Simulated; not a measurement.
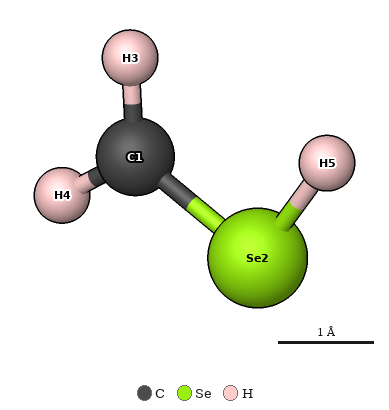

*The structure as given in the input (ball-and-stick view, seen at an oblique angle; atoms are numbered from 1 in the order of the input).*

Bond lengths as drawn: C–H 1.09 Å, C–Se 1.75 Å and H–Se 1.48 Å.

**CH₃Se (charge +1): single-point calculation**

CH₃Se, charge +1, computed with RKS PBE-D4/def2-TZVPP.

The geometry is a minimum found at another level. The geometry comes from this level: PBE0-D4/def2-TZVP.

## Input
```yaml
crystal:
  periodic: [false, false, false]
  atoms:
    - {symbol: C, position_ang: [-0.509970, -0.184214, -0.223798]}
    - {symbol: Se, position_ang: [0.951361, 0.768594, -0.331974]}
    - {symbol: H, position_ang: [-0.740917, -0.810405, 0.632395]}
    - {symbol: H, position_ang: [-1.208642, -0.139035, -1.055467]}
    - {symbol: H, position_ang: [1.508168, 0.365051, 0.978844]}
basis:
  gaussian: {orbitals: def2-TZVPP}
total_charge: 1
hamiltonian: {xc: pbe, dispersion: d4}
```

Machine: 2 threads of Intel Xeon, 15 GiB of memory available, shared host.

Launched with:
```bash
dft run in.yaml --threads 2 --pin off --events-out ev --progress --plain --max-ram 4352MiB
```

## Output
```
Functional definition: PBE
  name "PBE"
  cite "Perdew, Burke & Ernzerhof, Phys. Rev. Lett. 77, 3865 (1996) doi:10.1103/PhysRevLett.77.3865"
  parent pbe
  parameter kappa = 0.804
  parameter beta = 0.06672455060314922
  exchange = pbe_x(kappa = kappa, mu = beta*pi^2/3)
  correlation = pbe_c(beta = beta)
744 factors; their error is unknown
mean field evaluation 1: about -66394.0502 eV, gradient 9.3e1 eV
mean field evaluation 2: about -66294.3749 eV, gradient 1.5e2 eV
mean field evaluation 4: about -66414.9769 eV, gradient 1.5e1 eV
mean field evaluation 8: about -66415.4904 eV, gradient 9.4e-2 eV
mean field evaluation 16: about -66415.4560 eV, gradient 2.4e-5 eV
mean field -66415.45603735 eV, -2440.7229913597 hartree, gradient 2.4e-5 eV, S^2 0.000000; 0 other end points of the search recorded, 0 dependent functions left out
reference -66415.45606790 eV, -2440.7229924824 hartree; 21, 21 occupied and 100, 100 virtual orbitals, 744 factors
Total energy: -66415.50689855 eV, -2440.7248604742 hartree
```

## Results in brief

| quantity | value |
| --- | --- |
| outcome | converged |
| total energy | −66415.5069 eV |
| mean-field energy | −66415.4561 eV |
| dispersion energy | −0.0508 eV |
| SCF solution under orbital rotations | stable |
| wall time | 0.65 s (CPU time 1.1 s) |
| peak memory | 0.13 GiB |
